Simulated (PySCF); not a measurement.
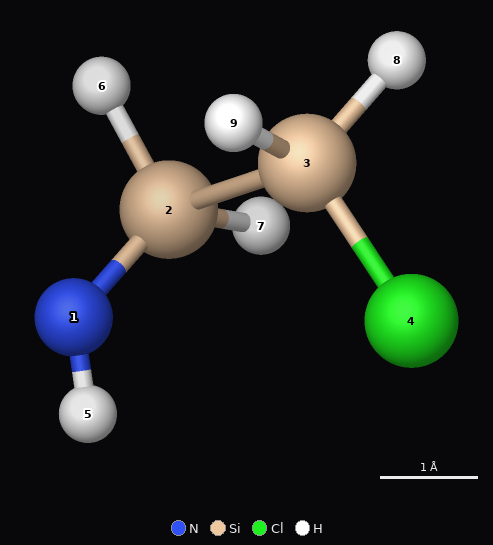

Figure 1. The structure (ball-and-stick view, seen at a tilt; atoms are numbered from 1 in the order of the input). Bond lengths as drawn: Cl–Si 2.00 Å, H–N 1.01 Å, H–Si 1.45 to 1.47 Å, N–Si 1.64 Å and Si–Si 2.41 Å.

**Property calculation, with input and output: Si₂NH₅Cl (part 1 of 2)**

The run: property calculation of Si₂NH₅Cl, multiplicity 2. Method and program: BP86/cc-pVDZ, UKS (PySCF 2.14.0).

The geometry comes from this level: GFN2-xTB.

### The program's output
```
PySCF version 2.14.0

[INPUT] num. atoms = 9
[INPUT] num. electrons = 57
[INPUT] charge = 0
[INPUT] spin (= nelec alpha-beta = 2S) = 1
[INPUT] symmetry False subgroup None
[INPUT] Mole.unit = bohr
[INPUT] Symbol           X                Y                Z      unit          X                Y                Z       unit  Magmom
[INPUT]  1 N     -0.654659944591   1.671219950313  -0.714640064740 AA   -1.237128000000   3.158148000000  -1.350474000000 Bohr   0.0
[INPUT]  2 Si     0.701230185038   0.784260206140  -0.465409769473 AA    1.325133000000   1.482037000000  -0.879497000000 Bohr   0.0
[INPUT]  3 Si    -0.256600146284  -1.026379947225   0.801080103789 AA   -0.484904000000  -1.939577000000   1.513822000000 Bohr   0.0
[INPUT]  4 Cl    -1.507199886256  -2.064410259925  -0.369490049867 AA   -2.848195000000  -3.901170000000  -0.698235000000 Bohr   0.0
[INPUT]  5 H     -1.240299834739   1.601540011887  -1.531649990110 AA   -2.343827000000   3.026472000000  -2.894399000000 Bohr   0.0
[INPUT]  6 H      1.552089989059   1.411119825956   0.544800109718 AA    2.933025000000   2.666630000000   1.029523000000 Bohr   0.0
[INPUT]  7 H      1.554419956318   0.093409832094  -1.447509755219 AA    2.937428000000   0.176519000000  -2.735397000000 Bohr   0.0
[INPUT]  8 H      0.824109896009  -1.919329977425   1.209780068276 AA    1.557342000000  -3.627008000000   2.286153000000 Bohr   0.0
[INPUT]  9 H     -0.973090214553  -0.551430170994   1.973049931168 AA   -1.838874000000  -1.042052000000   3.728524000000 Bohr   0.0

nuclear repulsion = 263.215509329239
number of shells = 35
number of NR pGTOs = 184
number of NR cGTOs = 93
basis = cc-pvdz
ecp = {}

******** <class 'pyscf.dft.uks.UKS'> ********
method = UKS
initial guess = minao
damping factor = 0
level_shift factor = 0
DIIS = <class 'pyscf.scf.diis.CDIIS'>
diis_start_cycle = 1
diis_space = 8
diis_damp = 0
SCF conv_tol = 1e-10
SCF conv_tol_grad = None
SCF max_cycles = 50
direct_scf = True
direct_scf_tol = 1e-13
number electrons alpha = 29  beta = 28
XC library pyscf.dft.libxc version 7.0.0
    S. Lehtola, C. Steigemann, M. J.T. Oliveira, and M. A.L. Marques.,  SoftwareX 7, 1–5 (2018)
XC functionals = bp86
    A. D. Becke.,  Phys. Rev. A 38, 3098 (1988)
    J. P. Perdew.,  Phys. Rev. B 33, 8822 (1986)
radial grids:
    Treutler-Ahlrichs [JCP 102, 346 (1995); DOI:10.1063/1.469408] (M4) radial grids

becke partition: Becke, JCP 88, 2547 (1988); DOI:10.1063/1.454033
pruning grids: <function nwchem_prune>
grids dens level: 0
symmetrized grids: False
atomic radii adjust function: <function treutler_atomic_radii_adjust>
small_rho_cutoff = 0
Set gradient conv threshold to 1e-05
tot grids = 9040
init E= -1097.19435237499
  alpha nocc = 29  HOMO = -0.244869941762845  LUMO = -0.0651135753227048
  beta  nocc = 28  HOMO = -0.3190326526159  LUMO = -0.244869941762845

WARN: HOMO -0.244869941762845 >= LUMO -0.244869941762845

cycle= 1 E= -1096.86326546917  delta_E= 0.331  |g|= 0.466  |ddm|= 1.75
  alpha nocc = 29  HOMO = -0.0752595356752002  LUMO = -0.0462498506164737
  beta  nocc = 28  HOMO = -0.0746741618048792  LUMO = -0.0627650464672778
  HOMO = -0.0746741618049  LUMO = -0.0627650464673  gap/eV = 0.32406
cycle= 2 E= -1095.25156203135  delta_E= 1.61  |g|= 1.55  |ddm|= 2.68
  alpha nocc = 29  HOMO = -0.206143246209927  LUMO = -0.0271060606305533
  beta  nocc = 28  HOMO = -0.233504862792504  LUMO = -0.175298255436047
  HOMO = -0.20614324621  LUMO = -0.175298255436  gap/eV = 0.83933
cycle= 3 E= -1096.97914454808  delta_E= -1.73  |g|= 0.115  |ddm|= 2.49
  alpha nocc = 29  HOMO = -0.200673407641085  LUMO = -0.03858372415666
  beta  nocc = 28  HOMO = -0.209861453690805  LUMO = -0.157540485037638
  HOMO = -0.200673407641  LUMO = -0.157540485038  gap/eV = 1.17371
cycle= 4 E= -1096.97717127564  delta_E= 0.00197  |g|= 0.131  |ddm|= 0.285
  alpha nocc = 29  HOMO = -0.213756620325225  LUMO = -0.0362772801734579
  beta  nocc = 28  HOMO = -0.224627563357951  LUMO = -0.167195922884857
  HOMO = -0.213756620325  LUMO = -0.167195922885  gap/eV = 1.26698
cycle= 5 E= -1096.98757957116  delta_E= -0.0104  |g|= 0.0392  |ddm|= 0.135
  alpha nocc = 29  HOMO = -0.215061049145143  LUMO = -0.0339134208302956
  beta  nocc = 28  HOMO = -0.228811583714103  LUMO = -0.167562848171702
  HOMO = -0.215061049145  LUMO = -0.167562848172  gap/eV = 1.29249
cycle= 6 E= -1096.98861545917  delta_E= -0.00104  |g|= 0.0139  |ddm|= 0.0466
  alpha nocc = 29  HOMO = -0.217817076956174  LUMO = -0.0348625281995427
  beta  nocc = 28  HOMO = -0.231942767053673  LUMO = -0.169389186209835
  HOMO = -0.217817076956  LUMO = -0.16938918621  gap/eV = 1.31779
cycle= 7 E= -1096.98872683496  delta_E= -0.000111  |g|= 0.00331  |ddm|= 0.0218
  alpha nocc = 29  HOMO = -0.217609804192551  LUMO = -0.0346696308672652
  beta  nocc = 28  HOMO = -0.23168150451478  LUMO = -0.169012804167506
  HOMO = -0.217609804193  LUMO = -0.169012804168  gap/eV = 1.32239
cycle= 8 E= -1096.98873401011  delta_E= -7.18e-06  |g|= 0.000921  |ddm|= 0.00464
  alpha nocc = 29  HOMO = -0.217584338009619  LUMO = -0.0347000677100899
  beta  nocc = 28  HOMO = -0.231492882207205  LUMO = -0.168902353564244
  HOMO = -0.21758433801  LUMO = -0.168902353564  gap/eV = 1.32470
cycle= 9 E= -1096.98873469776  delta_E= -6.88e-07  |g|= 0.000288  |ddm|= 0.00166
  alpha nocc = 29  HOMO = -0.217560414182398  LUMO = -0.0346843846979197
  beta  nocc = 28  HOMO = -0.231449868979486  LUMO = -0.168864359036086
  HOMO = -0.217560414182  LUMO = -0.168864359036  gap/eV = 1.32509
cycle= 10 E= -1096.98873475057  delta_E= -5.28e-08  |g|= 0.000159  |ddm|= 0.00051
  alpha nocc = 29  HOMO = -0.217578589185046  LUMO = -0.0346866206507244
  beta  nocc = 28  HOMO = -0.231474949379596  LUMO = -0.168873187342247
  HOMO = -0.217578589185  LUMO = -0.168873187342  gap/eV = 1.32534
cycle= 11 E= -1096.98873476822  delta_E= -1.76e-08  |g|= 1.86e-05  |ddm|= 0.000227
  alpha nocc = 29  HOMO = -0.217579912346491  LUMO = -0.0346864166125149
  beta  nocc = 28  HOMO = -0.231474885956763  LUMO = -0.168874010155579
  HOMO = -0.217579912346  LUMO = -0.168874010156  gap/eV = 1.32536
cycle= 12 E= -1096.98873476841  delta_E= -1.95e-10  |g|= 9.71e-06  |ddm|= 3.22e-05
  alpha nocc = 29  HOMO = -0.217580310188747  LUMO = -0.034687311204411
  beta  nocc = 28  HOMO = -0.231474247821639  LUMO = -0.168874493578238
  HOMO = -0.217580310189  LUMO = -0.168874493578  gap/eV = 1.32535
cycle= 13 E= -1096.98873476847  delta_E= -5.78e-11  |g|= 2.79e-06  |ddm|= 1.24e-05
  alpha nocc = 29  HOMO = -0.217579056711871  LUMO = -0.0346867022918151
  beta  nocc = 28  HOMO = -0.231472736196965  LUMO = -0.168873187363435
  HOMO = -0.217579056712  LUMO = -0.168873187363  gap/eV = 1.32535
```

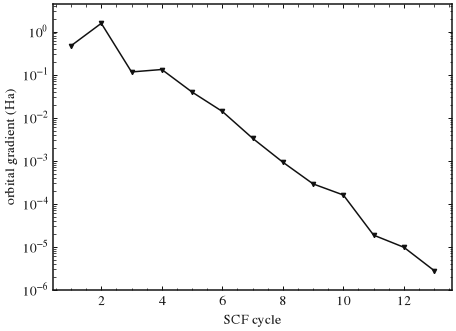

Figure 2. Convergence of the self-consistent field: orbital gradient against the SCF cycle. The residual comes down, with one marked jump up, by a factor of about 3, at step 2.

```
Extra cycle  E= -1096.98873476847  delta_E= 9.09e-13  |g|= 4.99e-06  |ddm|= 9.56e-06
converged SCF energy = -1096.98873476847  <S^2> = 0.75423372  2S+1 = 2.0042292
total energy: -1096.98873477 hartree
**** SCF Summaries ****
Total Energy =                       -1096.988734768468021
Nuclear Repulsion Energy =             263.215509329239069
One-electron Energy =                -2039.626835031792780
Two-electron Energy =                  679.422590934085633
Two-electron Coulomb Energy =          758.409545368672298
DFT Exchange-Correlation Energy =      -78.986954434586636
HOMO-LUMO gap [eV] =                     1.325354212279999
**** MO energy ****
                             alpha | beta                alpha | beta
MO #1   energy= -100.731847526799  | -100.731737975708  occ= 1 | 1
MO #2   energy= -65.5104032543042  | -65.5096430941446  occ= 1 | 1
MO #3   energy= -65.4799717280425  | -65.4801194575454  occ= 1 | 1
MO #4   energy= -14.0111772310758  | -13.9987913210752  occ= 1 | 1
MO #5   energy= -9.18978199524209  | -9.18967452263574  occ= 1 | 1
MO #6   energy= -7.01338075878997  | -7.01329584402195  occ= 1 | 1
MO #7   energy= -7.00633229517944  | -7.00603196539177  occ= 1 | 1
MO #8   energy= -7.00591401940749  | -7.00585192421064  occ= 1 | 1
MO #9   energy= -5.10435542404605  | -5.10339192139842  occ= 1 | 1
MO #10  energy= -5.07650852821983  | -5.07673537102882  occ= 1 | 1
MO #11  energy= -3.51941131903724  | -3.51854949024299  occ= 1 | 1
MO #12  energy= -3.5164516281551   | -3.51453655935921  occ= 1 | 1
MO #13  energy= -3.51485733966421  | -3.51406835812921  occ= 1 | 1
MO #14  energy= -3.49011513312219  | -3.49034045580693  occ= 1 | 1
MO #15  energy= -3.48842896955597  | -3.48873758456451  occ= 1 | 1
MO #16  energy= -3.48787841846272  | -3.4881592775426   occ= 1 | 1
MO #17  energy= -0.774648021546146 | -0.773557632808799 occ= 1 | 1
MO #18  energy= -0.761950398740532 | -0.733775487725411 occ= 1 | 1
MO #19  energy= -0.522189221575041 | -0.515438966828012 occ= 1 | 1
MO #20  energy= -0.474951928916595 | -0.471272078227823 occ= 1 | 1
MO #21  energy= -0.394919649153727 | -0.387607752075319 occ= 1 | 1
MO #22  energy= -0.368370606766397 | -0.366553190497217 occ= 1 | 1
MO #23  energy= -0.353983675915944 | -0.351340855687935 occ= 1 | 1
MO #24  energy= -0.337150772083271 | -0.329170799136883 occ= 1 | 1
MO #25  energy= -0.322201104423398 | -0.318619044065817 occ= 1 | 1
MO #26  energy= -0.287333719649236 | -0.285321288606516 occ= 1 | 1
MO #27  energy= -0.286403410831437 | -0.264795919486276 occ= 1 | 1
MO #28  energy= -0.244156499822902 | -0.231472736196965 occ= 1 | 1
MO #29  energy= -0.217579056711871 | -0.168873187363435 occ= 1 | 0
MO #30  energy= -0.0388979492598658 | -0.0346867022918151 occ= 0 | 0
MO #31  energy= -0.0162224140871197 | -0.0111641300389209 occ= 0 | 0
MO #32  energy= 0.017997718225887  | 0.0237406968932836 occ= 0 | 0
MO #33  energy= 0.0301240913175862 | 0.0336629869737948 occ= 0 | 0
MO #34  energy= 0.0393592402305365 | 0.0448252468393346 occ= 0 | 0
MO #35  energy= 0.0472255630857918 | 0.0516313951104661 occ= 0 | 0
MO #36  energy= 0.0722408938204242 | 0.0764390425075456 occ= 0 | 0
MO #37  energy= 0.109079997743065  | 0.11191373197157   occ= 0 | 0
MO #38  energy= 0.184070468975846  | 0.187446148869058  occ= 0 | 0
MO #39  energy= 0.21376340455551   | 0.218674282403294  occ= 0 | 0
MO #40  energy= 0.223298824335999  | 0.224921740367077  occ= 0 | 0
MO #41  energy= 0.237309080777147  | 0.240209889261693  occ= 0 | 0
MO #42  energy= 0.246870144541643  | 0.249809058021209  occ= 0 | 0
MO #43  energy= 0.255107975163196  | 0.257125362310051  occ= 0 | 0
MO #44  energy= 0.260604277751294  | 0.265720820558763  occ= 0 | 0
MO #45  energy= 0.30841010475312   | 0.314189797708938  occ= 0 | 0
MO #46  energy= 0.344756321006414  | 0.349193569302388  occ= 0 | 0
MO #47  energy= 0.372048377931107  | 0.373656338040961  occ= 0 | 0
MO #48  energy= 0.385377563471941  | 0.388457182209632  occ= 0 | 0
MO #49  energy= 0.388098405060587  | 0.391898501003706  occ= 0 | 0
MO #50  energy= 0.401353139892015  | 0.403709190898476  occ= 0 | 0
MO #51  energy= 0.436008203520163  | 0.43828956179199   occ= 0 | 0
MO #52  energy= 0.46093718624692   | 0.46545794314085   occ= 0 | 0
MO #53  energy= 0.487657468538152  | 0.491311141068645  occ= 0 | 0
MO #54  energy= 0.513253094336294  | 0.515319649469193  occ= 0 | 0
MO #55  energy= 0.555059429314232  | 0.558112825321022  occ= 0 | 0
MO #56  energy= 0.561229373031385  | 0.56291787347095   occ= 0 | 0
MO #57  energy= 0.598315610907609  | 0.601559224283636  occ= 0 | 0
MO #58  energy= 0.600534650999593  | 0.605039115816527  occ= 0 | 0
MO #59  energy= 0.646515946016201  | 0.648891600730056  occ= 0 | 0
MO #60  energy= 0.65541710269606   | 0.660770220602598  occ= 0 | 0
MO #61  energy= 0.689004387922034  | 0.69218002692848   occ= 0 | 0
MO #62  energy= 0.711440134436751  | 0.71998533858439   occ= 0 | 0
MO #63  energy= 0.743380428533564  | 0.760677495640786  occ= 0 | 0
MO #64  energy= 0.773497845511616  | 0.775431504895412  occ= 0 | 0
MO #65  energy= 0.778436393788508  | 0.785267501347788  occ= 0 | 0
MO #66  energy= 0.786729949422029  | 0.803780152571745  occ= 0 | 0
MO #67  energy= 0.824271944300466  | 0.832057609072824  occ= 0 | 0
MO #68  energy= 0.864211588010737  | 0.870359391197951  occ= 0 | 0
MO #69  energy= 0.870826479971692  | 0.88113592712867   occ= 0 | 0
MO #70  energy= 0.91010952392645   | 0.916631770172691  occ= 0 | 0
MO #71  energy= 0.961826878656916  | 0.972435488256092  occ= 0 | 0
MO #72  energy= 1.175017687707     | 1.18656157277157   occ= 0 | 0
MO #73  energy= 1.20568612105928   | 1.21874106733369   occ= 0 | 0
MO #74  energy= 1.21725855265628   | 1.22459561272957   occ= 0 | 0
MO #75  energy= 1.26282606446804   | 1.26945333070905   occ= 0 | 0
MO #76  energy= 1.30766867640198   | 1.31355181452781   occ= 0 | 0
MO #77  energy= 1.3885496153265    | 1.39507531774509   occ= 0 | 0
MO #78  energy= 1.39765803241916   | 1.40470882523565   occ= 0 | 0
MO #79  energy= 1.4199313151181    | 1.42530039315813   occ= 0 | 0
MO #80  energy= 1.45988154637884   | 1.46654266980683   occ= 0 | 0
MO #81  energy= 1.5022423975291    | 1.50708417300969   occ= 0 | 0
MO #82  energy= 1.55682440867999   | 1.56230389674473   occ= 0 | 0
MO #83  energy= 1.58321676558564   | 1.59065864952869   occ= 0 | 0
MO #84  energy= 1.80267086584821   | 1.80698541165808   occ= 0 | 0
```

Run time: the PySCF run behind this (9 atoms in its input) took 2.9 s on one thread of Intel Xeon Platinum 8488C (Sapphire Rapids). The host was shared, so the time is rough.
